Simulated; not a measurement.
# Where the states of HgI₂ trilayer lie

HgI₂ trilayer; a = 4.220 Å in the plane. A PBEsol calculation by the program (a plane-wave cutoff of 420 eV and 8 × 8 × 1 k-points). The curves are smoothed (Gaussian, σ = 0.12 eV). Zero is the top of the valence band. Much of the empty weight without a curve is what the projection leaves unassigned; the run counts them as Hg 6p, though other empty shells have a part in them.

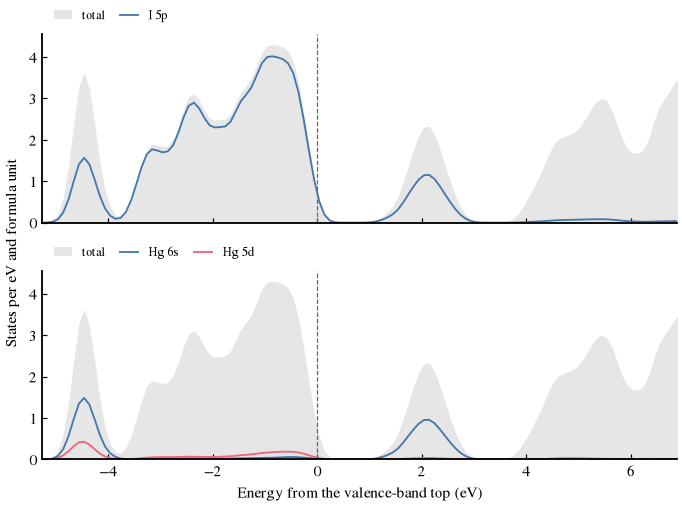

The uppermost 1 eV of the filled states is nearly all I 5p (93 %). A gap of 1.2 eV follows; the lowest empty states (up to 1.5 eV above the edge) are a mix of I 5p (50 %) and Hg 6s (41 %). The highest peak of filled states in the plot, at about −0.9 eV, is almost purely I 5p (93 %).

PBEsol as a rule gives too small a gap. Spin–orbit coupling is left out; it splits the Hg 5d level in two, over 1 eV apart.

Run time: 1.8 min on 4 threads of Arm Neoverse V2, shared host (SCF, states at listed k-points and DOS, PBEsol, HgI2, 9 atoms, k-mesh 8×8×1, cutoff 420 eV).
